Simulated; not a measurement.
**Single-point calculation, with input and output: BaAlGeH**

System: BaAlGeH (4 atoms in the cell).
Method: DFT, r2SCAN, PAW with the program's default frozen-core files, scalar-relativistic; levels at fixed fractional wave vectors of a strained or displaced cell, no spin polarisation.

The structure derives from an entry of the Crystallography Open Database. It belongs to a series of runs on one base structure; here: film at in-plane strain +0.005. Figures and captions count atoms from 1; the log counts them from 0 in places.

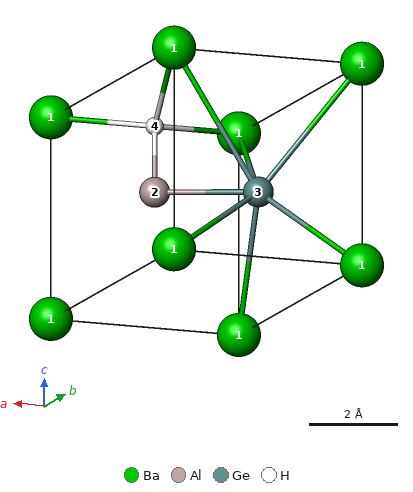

Fig. 1: The structure (ball-and-stick view of the cell of the calculation, seen at an oblique angle; atoms are numbered from 1 in the order of the input). An atom can appear more than once, as a periodic image.

### Key numbers

| quantity | value |
| --- | --- |
| outcome | converged |
| space group (tolerance 0.01 Å) | P3m1 (156) |
| electrons treated | 28 |
| free energy | −10826.2745 eV |
| Fermi energy | 7.378 eV |
| gap on the k-point mesh | 1.05 eV |
| pressure | −0.43 GPa |
| largest force (length of the vector) | under 0.001 eV/Å |
| hardware | 1 thread of Arm Neoverse V2, 24 GiB of memory available, shared host |
| wall time | 14 s |
| peak memory | 0.49 GiB |

### Input
```yaml
crystal:
  lattice:
    - [4.36703094836, 0.0, 0.0]
    - [-2.18351547418, 3.7819597404, 0.0]
    - [0.0, 0.0, 5.24499170809]
  atoms:
    - { symbol: Ba, position: [0.0, 0.0, 0.001356672009] }
    - { symbol: Al, position: [0.666666666667, 0.333333333333, 0.540953158216] }
    - { symbol: Ge, position: [0.333333333333, 0.666666666667, 0.453854302224] }
    - { symbol: H, position: [0.666666666667, 0.333333333333, 0.868735867552] }
kpoints:
  mp_grid: { grid: [6, 6, 4] }
scf:
  occupations: { method: fixed }
  convergence: { dr2_threshold: 1.0e-10 }
hamiltonian:
  xc: r2scan
  pseudopotentials: { kind: paw }
output:
  forces: true
  stress: true
  eigenstates:
    kpoints:
      - [0.0, 0.0, 0.0]
      - [0.5, -0.5, 0.0]
      - [0.0, 0.5, 0.0]
      - [0.5, 0.0, 0.0]
      - [0.0, 0.0, 0.5]
      - [-0.339309629, 0.265866163, 0.184263861]
      - [-0.073443466, -0.265866163, 0.184263861]
      - [-0.339309629, 0.073443466, -0.184263861]
      - [-0.073443466, 0.339309629, -0.184263861]
      - [-0.265866163, -0.073443466, -0.184263861]
      - [0.265866163, -0.339309629, -0.184263861]
      - [-0.5, 0.0, -0.5]
      - [-0.5, 0.5, 0.5]
      - [0.0, -0.5, 0.5]
  eigenvalues: true
```

Command:
```bash
dft run input.yaml --threads 1 --pin off --max-ram 3072MiB --backend cpu --events-out ev --progress --plain --runs-dir out
```

### What the program printed
```
Engine: dft, aarch64-unknown-linux-gnu
Pseudopotentials: kind: paw
Pseudopotential: Ba, paw, valence charge 10, recommended cutoff 500 eV (meta_gga), Ba.paw
Pseudopotential: Al, paw, valence charge 3, recommended cutoff 500 eV (meta_gga), Al.paw
Pseudopotential: Ge, paw, valence charge 14, recommended cutoff 500 eV (meta_gga), Ge.paw
Pseudopotential: H, paw, valence charge 1, recommended cutoff 500 eV (meta_gga), H.paw
Functional definition: r2SCAN
  parameter k0 = 0.174
  parameter k1 = 0.065
  parameter a1 = 4.9479
  exchange = r2scan_x(k0 = k0, k1 = k1, a1 = a1)
  correlation = r2scan_c
Crystal: 4 atoms, lattice volume = 86.626 Å³
Basis set: ecut = 500 eV, 2197 PW (Γ), exchange–correlation on 128×128×160 points (64 copies of the dense FFT grid, shifted against one another)
Bands: 18, of which v1, the nominal top of the filled ones, is band 14 counted from 1 (13 counted from 0)
Symmetry: 6 space group operations
Space group: P3m1 (ITA 156), of the structure as read, at distance tolerance 4.4e-5 Å
k-points: 24 of 144 (time reversal used)
Non-local potential: Ba, projectors of the file, l = 0: 3, l = 1: 2, l = 2: 2, l = 3: 2
Non-local potential: Al, projectors of the file, l = 0: 2, l = 1: 2, l = 2: 1
Non-local potential: Ge, projectors of the file, l = 0: 2, l = 1: 2, l = 2: 3, l = 3: 1
Non-local potential: H, projectors of the file, l = 0: 2, l = 1: 1
PAW form: soft (Blöchl's): semilocal exchange-correlation on the pseudo side does not see the compensation charge
PAW frozen core: Ba, regenerated for the run's functional (the file was generated under x = pbe(κ = 0.804, μ = 0.2195149727645171), c = pbe(β = 0.06672455060314922))
PAW frozen core: Al, regenerated for the run's functional (the file was generated under x = pbe(κ = 0.804, μ = 0.2195149727645171), c = pbe(β = 0.06672455060314922))
PAW frozen core: Ge, regenerated for the run's functional (the file was generated under x = pbe(κ = 0.804, μ = 0.2195149727645171), c = pbe(β = 0.06672455060314922))
PAW one-centre angular grid: Ba, 302 points (default); XC on 160 Gauss nodes
PAW one-centre angular grid: Al, 302 points (default); XC on 160 Gauss nodes
PAW one-centre angular grid: Ge, 590 points (default); XC on 160 Gauss nodes
PAW one-centre angular grid: H, 302 points (default); XC on 160 Gauss nodes
Initial density: superposition of atomic densities (neutral atoms: chi_scale 0, normalization atom), corrected by the library's trained network
Initial wavefunctions: pseudopotential atomic-orbital guess
Functional: x = r2scan, c = r2scan; τ floored in thin density (d = 2e-4 eV/Å³)
SCF iter   1: F=—  HF=-10826.216582 eV  |F-HF|=—  |Δ(HF+E_count)|=         —  Δρ=5.16e-3  dr2=3.83e-2  dr2_τ=1.19e-2  ethr=1.77e-3  ⟨swp⟩=4.8  Hψ=1992  notcnv=0  defer=43
preconditioner: auto → Resta (q_TF=auto, 2.260 Å⁻¹)  ε∞=3.2  [insulator: Δε(μ)=1.064 eV  Ē_g=10.641 eV  n_scr=20 (ndim 8)  ℏωp=16.0 eV  f_vac=0.000  ε∞_Penn≈3.2]
SCF iter   2: F=—  HF=-10826.275341 eV  |F-HF|=—  |Δ(HF+E_count)|=   5.88e-2  Δρ=2.51e-3  dr2=7.96e-3  dr2_τ=1.93e-4  ethr=1.37e-4  ⟨swp⟩=3.0  Hψ=1028  notcnv=0  defer=45
SCF iter   3: F=—  HF=-10826.274389 eV  |F-HF|=—  |Δ(HF+E_count)|=   9.53e-4  Δρ=1.14e-3  dr2=1.23e-3  dr2_τ=5.44e-5  ethr=2.84e-5  ⟨swp⟩=3.0  Hψ=812  notcnv=0  defer=45
SCF iter   4: F=—  HF=-10826.274475 eV  |F-HF|=—  |Δ(HF+E_count)|=   8.60e-5  Δρ=3.30e-4  dr2=8.02e-5  dr2_τ=3.32e-6  ethr=4.39e-6  ⟨swp⟩=2.8  Hψ=728  notcnv=0  defer=45
SCF iter   5: F=—  HF=-10826.274518 eV  |F-HF|=—  |Δ(HF+E_count)|=   4.30e-5  Δρ=7.55e-5  dr2=5.86e-6  dr2_τ=9.19e-8  ethr=2.86e-7  ⟨swp⟩=2.4  Hψ=664  notcnv=0  defer=45
SCF iter   6: F=—  HF=-10826.274520 eV  |F-HF|=—  |Δ(HF+E_count)|=   2.57e-6  Δρ=1.29e-5  dr2=1.42e-7  dr2_τ=1.17e-8  ethr=2.09e-8  ⟨swp⟩=2.7  Hψ=718  notcnv=0  defer=3
SCF iter   7: F=—  HF=-10826.274520 eV  |F-HF|=—  |Δ(HF+E_count)|=   2.60e-7  Δρ=1.85e-6  dr2=4.57e-9  dr2_τ=5.78e-11  ethr=5.08e-10  ⟨swp⟩=2.0  Hψ=744  notcnv=0  defer=2
SCF iter   8: F=—  HF=-10826.274520 eV  |F-HF|=—  |Δ(HF+E_count)|=   2.10e-9  Δρ=5.27e-7  dr2=3.22e-10  dr2_τ=7.55e-12  ethr=1.63e-11  ⟨swp⟩=2.0  Hψ=552  notcnv=0  defer=2
SCF iter   9: F=-10826.274520 eV  HF=-10826.274520 eV  |F-HF|=1.82e-12  |Δ(HF+E_count)|=  9.46e-11  Δρ=8.81e-8  dr2=6.56e-12  dr2_τ=2.25e-13  ethr=1.00e-12  ⟨swp⟩=7.2  Hψ=2387  notcnv=0
SCF 1 converged in 9 iterations: F = -10826.274520 eV  dr2 = 6.56e-12
  greatest PAW one-centre occupation: 0.998 electrons in one spin orbital (limit 2), on the Ge atom at site 2 (counted from 0), in its partial waves of l = 2
NSCF: frozen V_eff on 14 k-points
SCF converged after 9 iterations
Free energy (F): -10826.274520 eV
Harris-Foulkes:  -10826.274520 eV  (|F-HF|=1.82e-12)
Internal energy: -10826.274520 eV  (E = F + TS)
E sigma→0 (E₀):  -10826.274520 eV
Fermi energy:    7.378468 eV
--- Per-component energies (eV) ---
  E_band       = -201.317394
  E_kinetic    = 317.208577
  E_local      = -3007.720573  (includes V_loc(G=0)·N_el)
  E_nonlocal   = 486.647083
  E_hartree    = 1307.580846
  E_xc         = -272.778540
  E_vxc        = -259.802655  (∫ρ·V_xc dr)
  E_paw        = -7759.468605  (= ΣΔE_a)
  E_vpaw       = -365.390192  (= ΣTr[D̂ρ^β])
  E_aug_tail   = -0.000434  (compensation charges beyond the density's cutoff)
  E_vtau       = 12.579095  (kinetic-family band-sum trace: ∫τ·v_τ [+ j·A + Jᵃ·Aᵃ] dr)
  E_ewald      = -1896.667417
  E_core_change = -1.075458  (= ΣΔE_core)
  E_smearing   = -0.000000  (= −TS)
  E_closure    = 0.000000  (closes the sum)
  Σ components = -10826.274520   (vs F -10826.274520, Δ=0.00e0)
--- Forces (eV/Å), atoms counted from 1 ---
  atom   1  Ba     0.00000000    -0.00000000    -0.00009705
  atom   2  Al     0.00000000     0.00000000    -0.00003438
  atom   3  Ge     0.00000000    -0.00000000     0.00001486
  atom   4  H      0.00000000    -0.00000000     0.00005771
  max |Σ_I F_I| component: 5.89e-5 eV/Å
--- Stress (GPa, compression-positive) ---
       -0.639631       0.000000       0.000000
        0.000000      -0.639631      -0.000000
        0.000000      -0.000000      -0.001306
  P = ⅓ Tr σ = -0.4269 GPa (-4.269 kbar)
--- Band table (eV; the first three rows and the last of 24) ---
  k-point 0: bands = ["-20.7987", "-16.2975", "-16.2975", "-16.2506", "-16.2506", "-16.2456", "-5.7773", "-5.4299", "-5.4299", "-2.1255", "2.8857", "6.7240", "7.0459", "7.0459", "8.8758", "10.9809", "10.9809", "12.1243"]
  k-point 1: bands = ["-20.7971", "-16.2975", "-16.2975", "-16.2507", "-16.2507", "-16.2455", "-5.9148", "-5.4260", "-5.4260", "-1.7512", "2.4459", "7.0127", "7.1917", "7.1917", "9.0731", "10.1361", "10.1361", "11.1243"]
  k-point 2: bands = ["-20.7956", "-16.2975", "-16.2975", "-16.2507", "-16.2507", "-16.2454", "-6.0377", "-5.4221", "-5.4221", "-1.3328", "1.9676", "7.3677", "7.3677", "7.3785", "9.1334", "9.6890", "9.6890", "10.4782"]
  k-point 23: bands = ["-20.7451", "-16.2964", "-16.2953", "-16.2517", "-16.2507", "-16.2430", "-5.9015", "-5.7787", "-5.7135", "-0.3923", "1.3658", "4.2736", "5.1478", "6.9976", "11.0852", "11.5603", "12.3333", "12.7084"]
```

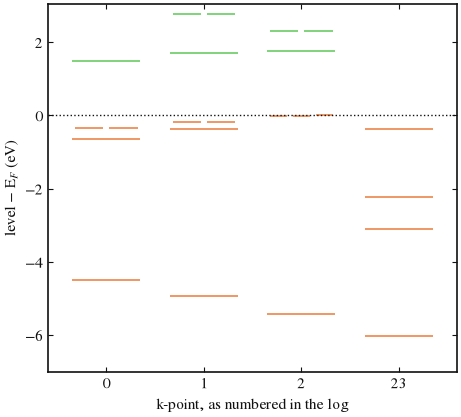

Fig. 2: Kohn–Sham levels near the Fermi level (dotted) at the few k-points that the log prints; levels within 0.02 eV of each other stand side by side. Among these points the highest filled and lowest empty levels are 1.50 eV apart; the gap on the full mesh, 1.05 eV, has an edge at a point that isn't printed.
